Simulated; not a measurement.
**MgO (Fm-3m):Li_Mg-Sb_O, thermodynamic levels from a 54-atom cell**

Charge states of Li_Mg-Sb_O in MgO (Fm-3m), set against the band edges. Model: a cell of 54 host atoms with 1 Mg and 1 O taken out and 1 Li and 1 Sb put in.

Calculated with an electronic-structure code; place-levels on r2SCAN runs: charge-transition levels and formation energies with image-charge correction and potential alignment at the atomic sites; PAW set soft_1.

Experimental background.

“Electronic structure of alkaline earth and post-transition metal oxides” (2009, arxiv:0908.1581) quotes from earlier work for MgO, rocksalt (bulk crystal): band gap (literature experimental gap) 7.83 eV [Literature value based on experiment; other listed experimental values range from 7.7 to …].

## 1. Starting point

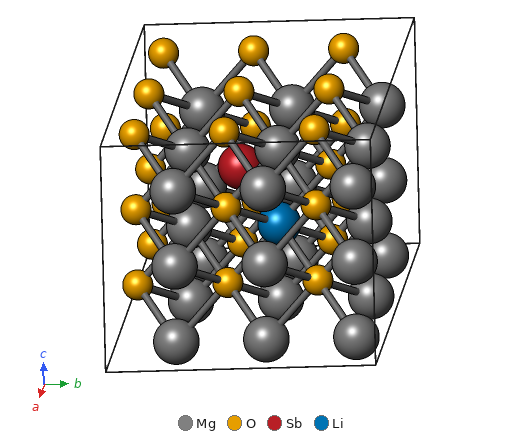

The cell as given, slightly off an axis (magnesium grey, oxygen orange, antimony red, lithium blue).

The cell holds 54 atoms: 26 Mg, 26 O, 1 Sb and 1 Li. Its edges and angles: a = 8.925 Å, b = 8.925 Å, c = 8.925 Å, α = 60.0°, β = 60.0°, γ = 60.0°. It derives from MgO (space group Fm-3m). Nearest the centre at fractional (0.583, 0.583, 0.417): Sb28 at 1.05 Å, Li51 at 1.05 Å, Mg45 at 2.35 Å, Mg33 at 2.35 Å, O32 at 2.35 Å, Mg47 at 2.35 Å, Mg35 at 2.35 Å, O44 at 2.35 Å.

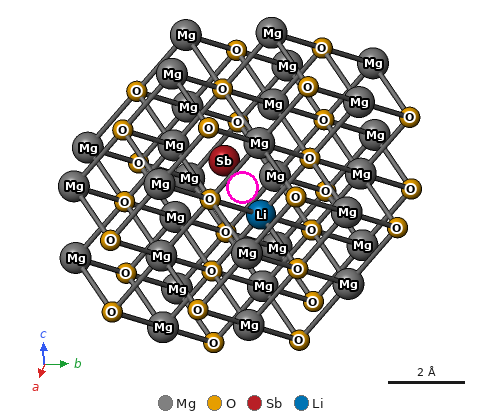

The atoms within 5 Å of the centre. A ring marks the centre wherever it is empty.

Structure file:

```xyz
54
Lattice="0.0000 6.3112 6.3112 6.3112 0.0000 6.3112 6.3112 6.3112 0.0000" Properties=species:S:1:pos:R:3 pbc="T T T"
Mg    0.0000    0.0000    0.0000
O     2.1037    2.1037    2.1037
Mg    2.1037    2.1037    0.0000
O     4.2075    4.2075    2.1037
Mg    4.2075    4.2075    0.0000
O     6.3112    6.3112    2.1037
Mg    2.1037    0.0000    2.1037
O     4.2075    2.1037    4.2075
Mg    4.2075    2.1037    2.1037
O     6.3112    4.2075    4.2075
Mg    6.3112    4.2075    2.1037
O     8.4150    6.3112    4.2075
Mg    4.2075    0.0000    4.2075
O     6.3112    2.1037    6.3112
Mg    6.3112    2.1037    4.2075
O     8.4150    4.2075    6.3112
Mg    8.4150    4.2075    4.2075
O    10.5187    6.3112    6.3112
Mg    0.0000    2.1037    2.1037
O     2.1037    4.2075    4.2075
Mg    2.1037    4.2075    2.1037
O     4.2075    6.3112    4.2075
Mg    4.2075    6.3112    2.1037
O     6.3112    8.4150    4.2075
Mg    2.1037    2.1037    4.2075
O     4.2075    4.2075    6.3112
Mg    4.2075    4.2075    4.2075
Sb    6.3112    6.3112    6.3112
Mg    6.3112    6.3112    4.2075
O     8.4150    8.4150    6.3112
Mg    4.2075    2.1037    6.3112
O     6.3112    4.2075    8.4150
Mg    6.3112    4.2075    6.3112
O     8.4150    6.3112    8.4150
Mg    8.4150    6.3112    6.3112
O    10.5187    8.4150    8.4150
Mg    0.0000    4.2075    4.2075
O     2.1037    6.3112    6.3112
Mg    2.1037    6.3112    4.2075
O     4.2075    8.4150    6.3112
Mg    4.2075    8.4150    4.2075
O     6.3112   10.5187    6.3112
Mg    2.1037    4.2075    6.3112
O     4.2075    6.3112    8.4150
Mg    4.2075    6.3112    6.3112
O     6.3112    8.4150    8.4150
Mg    6.3112    8.4150    6.3112
O     8.4150   10.5187    8.4150
Mg    4.2075    4.2075    8.4150
O     6.3112    6.3112   10.5187
Li    6.3112    6.3112    8.4150
O     8.4150    8.4150   10.5187
Mg    8.4150    8.4150    8.4150
O    10.5187   10.5187   10.5187
```

Screening for the image-charge correction: ε∞ = 3.24, ε0 = 10.37, from a response run on this crystal (DFPT, PBEsol) at that run's own cell.

The cell's shortest repeat is 8.9 Å.

## 2. The runs of each charge state

A transition level is the Fermi level at which two charge states cost the same, so each charge needs its own total energy, at its own relaxed structure.

Random displacements of about 0.05 Å break the site symmetry at the start, so that the relaxation can reach a distorted minimum if there is one. Forces are taken at one point at (¼, ¼, ¼). The cell holds 2 electrons more than the neutral one, with a uniform background that keeps it neutral on the whole.

The sampling was tested on the host first: at the k-points planned (1x1x1 shifted 0.25 0.25 0.25) its energy lies 0.020 eV an atom from the dense-mesh value, under the bound of 0.02 eV set for this test; that bounds the host's error, not the defect's.

One of the inputs; charge, spin and start change from state to state.

File qm2.relax/input.yaml:

```yaml
crystal:
  lattice:
    - [0.0, 2.10374764, 2.10374764]
    - [2.10374764, 0.0, 2.10374764]
    - [2.10374764, 2.10374764, 0.0]
  atoms:
    - { symbol: Mg, position: [0.0, 0.0, 0.0] }
    - { symbol: O, position: [0.5, 0.5, 0.5] }
  supercell: [3, 3, 3]
  defects:
    - { substitution: { at: 50, symbol: Li } }
    - { substitution: { at: 27, symbol: Sb } }
total_charge: -2
basis:
  ecutwfc: 500
  xc_grid: 2
hamiltonian:
  xc: r2scan
  pseudopotentials: { kind: paw, paw: { folder: soft_1 } }
kpoints:
  mp_grid: { grid: [1, 1, 1], shift: [0.25, 0.25, 0.25] }
scf:
  occupations: { method: fixed }
  max_iter: 100
output:
  forces: true
  charged_corrections:
    epsilon: 3.24
    static_epsilon: 10.37
    defect_position: [0.583333, 0.583333, 0.416667]
relax:
  f_tol: 0.02
  max_steps: 80
  random_displacement: { amplitude: 0.05, seed: 2253 }
checkpoint:
  write: "../qm2.relax.run"
  compress: false
  write_wavefunctions: true
  write_every: 100000
```

The run is started by

```
dft run input.yaml --threads 4 --pin off --max-ram 7536MiB --backend cpu --events-out ev --progress --plain --runs-dir out
```

Defect states can disperse in a cell of this size, so the energy is taken again at a 2×2×2 shifted mesh, on the relaxed structure.

The run of this state that the levels use, under r2SCAN:

File qm2.point/input.yaml:

```yaml
crystal:
  checkpoint: "../qm2.relax.run"
  host: checkpoint
total_charge: -2
basis:
  ecutwfc: 500
  xc_grid: 2
hamiltonian:
  xc: r2scan
  pseudopotentials: { kind: paw, paw: { folder: soft_1 } }
kpoints:
  mp_grid: { grid: [2, 2, 2], shift: [0.5, 0.5, 0.5] }
scf:
  occupations: { method: fermi_dirac, width: 0.01 }
  max_iter: 100
output:
  forces: true
  eigenvalues: true
  charged_corrections:
    epsilon: 3.24
    static_epsilon: 10.37
    defect_position: [0.583333, 0.583333, 0.416667]
  eigenstates: { localisation: true }
  populations: true
checkpoint:
  read: "../qm2.relax.run"
  write: "../qm2.point.run"
  compress: false
  write_wavefunctions: false
  write_every: 100000
```

Relaxations under r2SCAN at one point at (¼, ¼, ¼); times on 4 threads of Intel Xeon Platinum 8259CL at 2.50GHz (Skylake/Cascade Lake), shared host:

| charge | moment (μB) | occupations | outcome | steps | largest displacement against the far atoms (Å) | time |
| --- | --- | --- | --- | --- | --- | --- |
| −2 | 0 | fixed | converged | 9 | 0.66 | 1.8 min |
| −1 | 1 | fixed | converged | 11 | 0.64 | 5.5 min |
| 0 | 0 | fixed | not converged | 1 | - | 2.1 min |
| 0 | 0 | fermi-dirac | converged | 15 | 0.88 | 3 min |
| +1 | 1 | fixed | converged | 16 | 1.19 | 6.9 min |
| 0 | 2 | fixed | converged | 11 | 0.80 | 5.3 min |

Single points under r2SCAN at a 2×2×2 shifted mesh; times on 4 threads of Intel Xeon Platinum 8259CL at 2.50GHz (Skylake/Cascade Lake), shared host:

| charge | moment (μB) | occupations | outcome | time |
| --- | --- | --- | --- | --- |
| −2 | 0 | fermi-dirac | converged | 50 s |
| −1 | 1 | fermi-dirac | converged | 2.5 min |
| 0 | 0 | fermi-dirac | converged | 60 s |
| +1 | 1 | fermi-dirac | converged | 2.2 min |
| 0 | 2 | fermi-dirac | converged | 2.7 min |

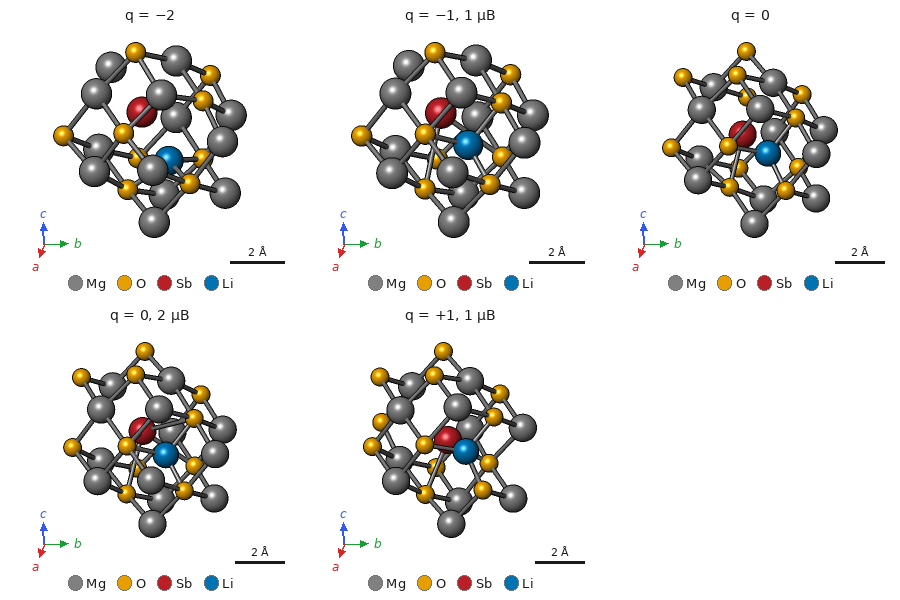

The structures near the centre after relaxation with r2SCAN, by charge. Bonds to atoms that aren't drawn are left out.

Distances (Å) from the ideal centre to the nearest atoms after relaxation with r2SCAN:

| charge | moment (μB) | 1. | 2. | 3. | 4. | 5. | 6. |
| --- | --- | --- | --- | --- | --- | --- | --- |
| −2 | 0 | Sb 0.68 | Li 1.56 | O 2.55 | O 2.55 | Mg 2.57 | Mg 2.57 |
| −1 | 1 | Sb 0.72 | Li 1.55 | O 2.51 | O 2.52 | O 2.52 | O 2.52 |
| 0 | 0 | Sb 0.52 | Li 1.71 | O 2.21 | Mg 2.51 | O 2.53 | O 2.55 |
| 0 | 2 | Sb 0.58 | Li 1.66 | O 2.48 | O 2.49 | O 2.51 | O 2.52 |
| +1 | 1 | Sb 0.28 | Li 1.96 | O 2.28 | O 2.52 | Mg 2.53 | Mg 2.55 |

## 3. Placing the levels, r2SCAN

A charged cell interacts with its images and the background, and its potential has another zero than the host's. place-levels removes the first by a point-charge model, screened by the static dielectric constant since the ions have relaxed around the charge, and the second by comparing potentials at atoms far from the defect.

The host is a run of the defect-free crystal in the same cutoffs, grids and k-points, so that basis and sampling errors cancel in part in the differences. The host is run in a cell of 2 atoms on a matching mesh. Its band edges are searched through the zone by a band path, so the gap is smaller than, or equal to, that on the mesh. Chemical potentials are energies per atom of Mg (hcp), Li (bcc), O (O2 molecule) and Sb (A7 rhombohedral), run with the same functional and cutoff.

File levels.point.yaml:

```yaml
host:
  run: host.point.run
states: [qm2.point.run, qm1_M1.point.run, q0.point.run, qp1_M1.point.run, q0_M2.point.run]
geometry_from:
  qm2.point.run: qm2.relax.run
  qm1_M1.point.run: qm1_M1.relax.run
  q0.point.run: q0.relax_smeared.run
  qp1_M1.point.run: qp1_M1.relax.run
  q0_M2.point.run: q0_M2.relax.run
chemical_potentials:
  Mg:
    energy: -1926.407918
    dataset: "<sha256 of the dataset>"
  Li:
    energy: -205.132397
    dataset: <sha256 of the dataset>
  O:
    energy: -565.989614
    dataset: <sha256 of the dataset>
  Sb:
    energy: -6499.197686
    dataset: <sha256 of the dataset>
epsilon: 3.24
static_epsilon: 10.37
vertical:
  - { from: qm2.point.run, to: qm2.point_neutral.run }
  - { from: qm1_M1.point.run, to: qm1_M1.point_neutral.run }
  - { from: qp1_M1.point.run, to: qp1_M1.point_neutral.run }
```

The run is started by

```
dft place-levels levels.point.yaml -- --threads 4 --pin off --max-ram 7536MiB
```

Numbers of over 12 decimals in the logs are rounded to 6 here.

The log of the run:

```text
[... repeated set-up lines and file paths are left out, and long positions are rounded to six places ...]
(+1/0) 2.686 eV above the valence edge, 2.992 eV under the conduction edge
(0/-1) 3.334 eV above the valence edge, 2.344 eV under the conduction edge
(-1/-2) 4.357 eV above the valence edge, 1.321 eV under the conduction edge
formation energy of charge +1: +13.300 eV with the Fermi level at the valence edge
formation energy of charge 0: +15.986 eV with the Fermi level at the valence edge
formation energy of charge -1: +19.320 eV with the Fermi level at the valence edge
formation energy of charge -2: +23.677 eV with the Fermi level at the valence edge
vertical -2 to 0: no energy, since no alignment is typed
  the change from vertical[0].from (qm2.point.run) to vertical[0].to (qm2.point_neutral.run): by its potential at epsilon 3.24 it stands at 0.525 0.525 0.486, with an rms radius of about 1.7 Å (1.0 1.0 0.9 Å across the planes of the cell's vectors); [...]
vertical -1 to 0: no energy, since no alignment is typed
  the change from vertical[1].from (qm1_M1.point.run) to vertical[1].to (qm1_M1.point_neutral.run): by its potential at epsilon 3.24 it stands at 0.524 0.525 0.465, with an rms radius of about 2.0 Å (1.2 1.2 1.2 Å across the planes of the cell's vectors); [...]
vertical +1 to 0: no energy, since no alignment is typed
  the change from vertical[2].from (qp1_M1.point.run) to vertical[2].to (qp1_M1.point_neutral.run): by its potential at epsilon 3.24 it stands at 0.552 0.561 0.419, with an rms radius of about 1.8 Å (1.2 0.9 1.1 Å across the planes of the cell's vectors); [...]
  edges by r2scan, gap 5.678 eV; the host is sampled to repeats of 17.85 Å
  the defect's cells are sampled to repeats of 17.85 Å, like sampling
  charge +1: -71661.0266 eV with its correction of +0.642 eV, at epsilon 10.37, aligned at sites: +0.3901 eV, mean over 10 atomic sites at or beyond 4.46 Å from the defect at [0.5833, 0.5833, 0.4167], with +0.000000 for the charge's moments and without [...]
  charge 0: +0.000 eV for its dipole among its images, +2.537 omitted
  charge -1: -71639.6379 eV with its correction of -0.152 eV, at epsilon 10.37, aligned at sites: +0.4046 eV, mean over 10 atomic sites at or beyond 4.46 Å from the defect at [0.5833, 0.5833, 0.4167], with +0.000000 for the charge's moments and without [...]
  charge -2: -71627.5964 eV with its correction of +0.276 eV, at epsilon 10.37, aligned at sites: +0.3665 eV, mean over 10 atomic sites at or beyond 4.46 Å from the defect at [0.5833, 0.5833, 0.4167], with +0.000000 for the charge's moments and without [...]
  charge 0: states[2] (q0.point.run) stands 0.313 eV higher, with a moment of 0.00 μB against 2.00
  of states[3] (qp1_M1.point.run): its alignment with the host at atomic sites is doubtful: the cell is too small to show whether the defect's potential has decayed: take a larger one; [...]
  of states[4] (q0_M2.point.run): its alignment with the host at atomic sites is doubtful: the cell is too small to show whether the defect's potential has decayed: take a larger one; [...]
  of states[1] (qm1_M1.point.run): its alignment with the host at atomic sites is doubtful: the cell is too small to show whether the defect's potential has decayed: take a larger one; [...]
  of states[0] (qm2.point.run): it parts from the run that its charge is read beside by 2 carriers, of which the mean alone is read, by its potential at epsilon 3.24, taken for that of held ions (one typed too small widens it): that is narrow, but one of them [...]
  of states[2] (q0.point.run): its alignment with the host at atomic sites is doubtful: the cell is too small to show whether the defect's potential has decayed: take a larger one; [...]
  of vertical[0].from (qm2.point.run): it parts from the run that its charge is read beside by 2 carriers, of which the mean alone is read, by its potential at epsilon 3.24, taken for that of held ions (one typed too small widens it): that is narrow, but one [...]
  vertical[0].to (qm2.point_neutral.run): levels filled in part (TS 0.012 eV): its energy is of no whole electron's
  of vertical[1].from (qm1_M1.point.run): stability_check_not_made
  vertical[1].to (qm1_M1.point_neutral.run): levels filled in part (TS 0.003 eV): its energy is of no whole electron's
  of vertical[2].from (qp1_M1.point.run): stability_check_not_made
```

The job ended after 0.74 s (4 threads of Intel Xeon Platinum 8259CL at 2.50GHz (Skylake/Cascade Lake), shared host).

Levels between the charges placed, in eV above the valence top:

|  | gap (eV) | (+1/0) | (0/−1) | (−1/−2) |
| --- | --- | --- | --- | --- |
| r2SCAN | 5.68 | 2.69 | 3.33 | 4.36 |

Corrections by state:

| charge | moment (μB) | image terms and alignment (eV) | band filling (eV) | ε used | over the lowest of its charge, as the program ranks them, band filling apart (eV) |
| --- | --- | --- | --- | --- | --- |
| +1 | 1.0 | 0.642 | - | 10.37 | 0.000 |
| 0 | 2.0 | 0.000 | - | - | 0.000 |
| −1 | 1.0 | -0.152 | - | 10.37 | 0.000 |
| −2 | 0.0 | 0.276 | - | 10.37 | 0.000 |
| 0 | 0.0 | 0.000 | - | - | 0.313 |

The charged structures listed were also run neutral, and place-levels reads from each pair, by the potential or the spins, how wide the charge is by which they differ; that can be the carrier of either run.

| charge | rms radius (Å) | spread where it is widest against the cell (Å) | wide from (Å) | reading |
| --- | --- | --- | --- | --- |
| +1 | 1.8 | 1.22 | 1.26 | narrow |
| −1 | 2.0 | 1.20 | 1.26 | narrow |
| −2 | 1.7 | 1.01 | 1.26 | narrow |

The neutral runs of these pairs need not share the spin of the lowest neutral state, and very wide values only mean spread over the cell.

From the program's caveats on the states, each cut to its opening words:

- charge +1 (1 μB), 0 (2 μB), −1 (1 μB), −2, 0: its alignment with the host at atomic sites is doubtful: the cell is too small to show whether the defect's potential has decayed: take a larger one
- charge +1 (1 μB): the far atoms show a dipole or second moment of the defect's charge, for which the correction takes or leaves out 1.984 eV: further moments aren't read, and [...]
- charge +1 (1 μB), 0 (2 μB), −1 (1 μB): flagged: stability check not made
- charge 0 (2 μB): the far atoms show a dipole or second moment of the defect's charge, for which the correction takes or leaves out 2.537 eV: further moments aren't read, and [...]
- charge −1 (1 μB): the far atoms show a dipole or second moment of the defect's charge, for which the correction takes or leaves out 1.994 eV: further moments aren't read, and [...]
- charge −2: it parts from the run that its charge is read beside by 2 carriers, of which the mean alone is read, by its potential at epsilon 3.24, taken for that of held [...]
- charge −2: the far atoms show a dipole or second moment of the defect's charge, for which the correction takes or leaves out 1.826 eV: further moments aren't read, and [...]
- charge 0: the far atoms show a dipole or second moment of the defect's charge, for which the correction takes or leaves out 1.844 eV: further moments aren't read, and [...]

The host's formation energy from the elements is -2.963 eV per atom; it sets how far the chemical potentials can move.

Limit set by the element alone; other compounds of these elements are not counted. Chemical potentials from the elements' reference states: Mg 0.00 eV, O -5.93 eV, Li 0.00 eV, Sb 0.00 eV. Formation energy by charge state (Mg-rich; gap 5.68 eV):

| charge | at valence top (eV) | at conduction bottom (eV) | correction included (eV) |
| --- | --- | --- | --- |
| +1 | 7.37 | 13.05 | 0.64 |
| 0 | 10.06 | 10.06 | 0.00 |
| −1 | 13.39 | 7.72 | -0.15 |
| −2 | 17.75 | 6.40 | 0.28 |

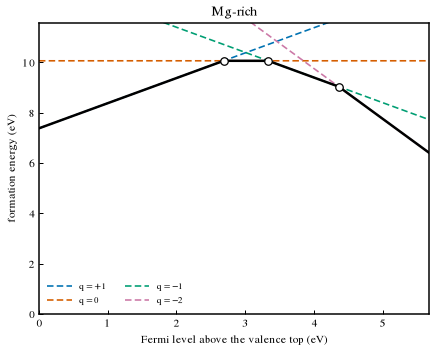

Formation energy against Fermi level; the thick line follows the lowest charge state and circles mark the transition levels.

Limit set by the element alone; other compounds of these elements are not counted. Chemical potentials from the elements' reference states: O 0.00 eV, Mg -5.93 eV, Li 0.00 eV, Sb 0.00 eV. Formation energies (O-rich), with the Fermi level at the valence top and at the conduction bottom (gap 5.68 eV):

| charge | at valence top (eV) | at conduction bottom (eV) | correction included (eV) |
| --- | --- | --- | --- |
| +1 | 7.37 | 13.05 | 0.64 |
| 0 | 10.06 | 10.06 | 0.00 |
| −1 | 13.39 | 7.72 | -0.15 |
| −2 | 17.75 | 6.40 | 0.28 |

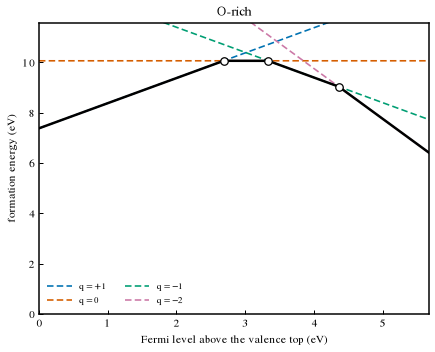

Formation energy against Fermi level; the thick line follows the lowest charge state and circles mark the transition levels.

## 4. Outcome

```
gap of the host                                                          : 5.68 eV (r2SCAN)
level (plus 1/0)                                                         : 2.69 eV above the valence top
level (0/minus 1)                                                        : 3.33 eV above the valence top
level (minus 1/minus 2)                                                  : 4.36 eV above the valence top
lowest of the charges placed, just above the valence top (0.02 eV)       : +1
lowest of the charges placed, just below the conduction bottom (0.02 eV) : −2
lowest formation energy at mid-gap of the charges run, Mg-rich           : 10.06 eV
lowest formation energy at mid-gap of the charges run, O-rich            : 10.06 eV
```

What this shows: Of the charges placed (−2, −1, 0 and +1), the lowest changes at 2.69 eV (+1/0), 3.33 eV (0/−1) and 4.36 eV (−1/−2) above the valence top, in a gap of 5.68 eV. Charges above +1 and below −2 were not placed, so these runs say nothing of levels that involve them. States placed: +1 at 1 μB; 0 at 2 μB and 0 μB; −1 at 1 μB; −2 at 0 μB. Other spin states or structures, where not listed, weren't placed. Li and Sb is taken at its element; compounds, which aren't counted here, bound the chemical potentials and would shift these formation energies. The program doubts the alignment of potentials for at least one state, a sign that the cell is small. What this leaves open: the images are only 8.9 Å apart; r2SCAN makes the gap too small and tends to spread out bound carriers; where a gas molecule sets a chemical potential or the host's formation energy, its binding is uncorrected; spin–orbit coupling, which can matter with heavy atoms, is left out; force components of up to 0.15 eV/Å remain in a run at the final settings.

Calculation against experiment:

| quantity | measured | r2SCAN |
| --- | --- | --- |
| band gap (least gap of the host) (eV) | 7.83 | 5.68 (-2.15 eV) |

Measured values from arxiv:0908.1581 (2009).

**Verdict.** The band gap is off by -2.15 eV: a clear miss. Local and semilocal functionals usually give gaps below the measured ones. Zero-point and thermal motion shift the measured gap.

[Logs are printed without paths, hosts, clocks, repeated set-up lines and the standing remarks that a program may print on its own settings, such as how far it seeks lower states.]

[Hosts, paths, dates, database ids (printed as entryN), source tags and the programs' standing remarks are cut or masked in the printed files.]

[Where a table of states has a column of steps, it counts the stored structures, which are thinned; the runs took as many ionic steps or more.]

[A defect's name tells the site on which it was built; relaxed atoms can leave that site.]

[For some hosts the program warned that the k-mesh of the response run may be too coarse for force constants and the static dielectric constant; such warnings are not shown here.]
